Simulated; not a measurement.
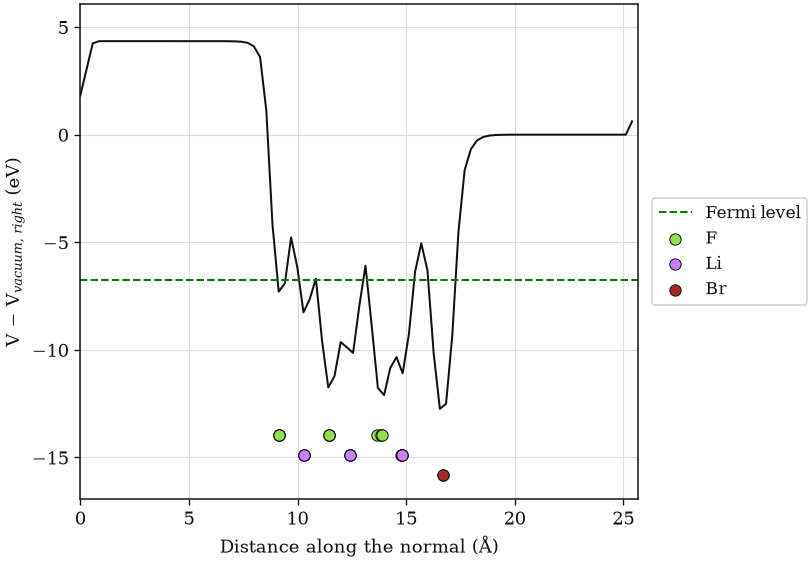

Plane-averaged electrostatic potential energy of an electron across the slab; circles at the bottom mark the heights of the atoms.

The input:

```
crystal:
  lattice:
    - [5.6574268527, 0.0, 0.0]
    - [-2.8287134264, 4.8994753745, 0.0]
    - [0.0, 0.0, 25.6872871026]
  atoms:
    - { symbol: F, position: [0.1666666667, 0.3333333333, 0.3114381043] }
    - { symbol: F, position: [0.1666666667, 0.8333333333, 0.3114381043] }
    - { symbol: F, position: [0.6666666667, 0.3333333333, 0.3114381043] }
    - { symbol: F, position: [0.6666666667, 0.8333333333, 0.3114381043] }
    - { symbol: Li, position: [0.3333333333, 0.1666666667, 0.3563948728] }
    - { symbol: Li, position: [0.3333333333, 0.6666666667, 0.3563948728] }
    - { symbol: Li, position: [0.8333333333, 0.1666666667, 0.3563948728] }
    - { symbol: Li, position: [0.8333333333, 0.6666666667, 0.3563948728] }
    - { symbol: F, position: [0.5, 0.5, 0.4013516414] }
    - { symbol: F, position: [0.5, 0.0, 0.4013516414] }
    - { symbol: F, position: [0.0, 0.5, 0.4013516414] }
    - { symbol: F, position: [0.0, 0.0, 0.4013516414] }
    - { symbol: Li, position: [0.6682754939, 0.3318587128, 0.439775175] }
    - { symbol: Li, position: [0.6679846234, 0.8359976115, 0.4394972399] }
    - { symbol: Li, position: [0.1638357108, 0.332195345, 0.4396544169] }
    - { symbol: Li, position: [0.1660130669, 0.8327417415, 0.4395226435] }
    - { symbol: F, position: [0.8273330194, 0.6605212314, 0.4949436369] }
    - { symbol: F, position: [0.8338342106, 0.1642483096, 0.4878854072] }
    - { symbol: F, position: [0.3369935429, 0.6599082788, 0.4949408412] }
    - { symbol: F, position: [0.3380190846, 0.1727318002, 0.4959368492] }
    - { symbol: Li, position: [-0.002199787, 0.4919612724, 0.531139059] }
    - { symbol: Li, position: [0.0003100623, -0.0034722843, 0.5313634992] }
    - { symbol: Li, position: [0.5029106787, 0.5009653341, 0.5319826929] }
    - { symbol: Li, position: [0.4990260966, -0.0039082678, 0.5314056748] }
    - { symbol: Br, position: [0.160469199, 0.8184006943, 0.6060585323] }
    - { symbol: Br, position: [-0.1735537531, 0.1511141579, 0.6055600246] }
basis:
  ecutwfc: 420
kpoints:
  mp_grid: { grid: [3, 3, 1] }
hamiltonian:
  xc: pbe
  dispersion: d3bj
scf:
  occupations: { method: gaussian, width: 0.05 }
output:
  forces: true
  eigenvalues: true
  write_density: true
  volumetric_format: npy
efield:
  axis: 3
  dipole_correction: true
  ramp_width: 0.04
```

Run as:
```bash
dft run input.yaml --threads 2 --pin off --max-ram 6144MiB --backend cpu --events-out ev --progress --plain --runs-dir out
```

### What is the work function?

The work function is 6.75 eV at the right face and 11.10 eV at the left.

### Do the two faces differ, and what does that say about the slab's dipole?

The vacuum level is 4.35 eV higher at the left than at the right, so the slab carries a dipole along its normal; the ramp in the vacuum, at or near the edge of the plot, is the dipole correction that keeps each side flat.

The atoms aren't at rest in this cell (largest force 1.7 eV/Å), so the relaxed material can differ.

Run time: the PBE+D3(BJ) single point behind this (26 atoms in its input) took 21 s of wall time on 2 threads of Intel Xeon Platinum 8375C (Ice Lake), with a peak memory of 1.1 GiB. The host was shared with other jobs. The program was a development build.
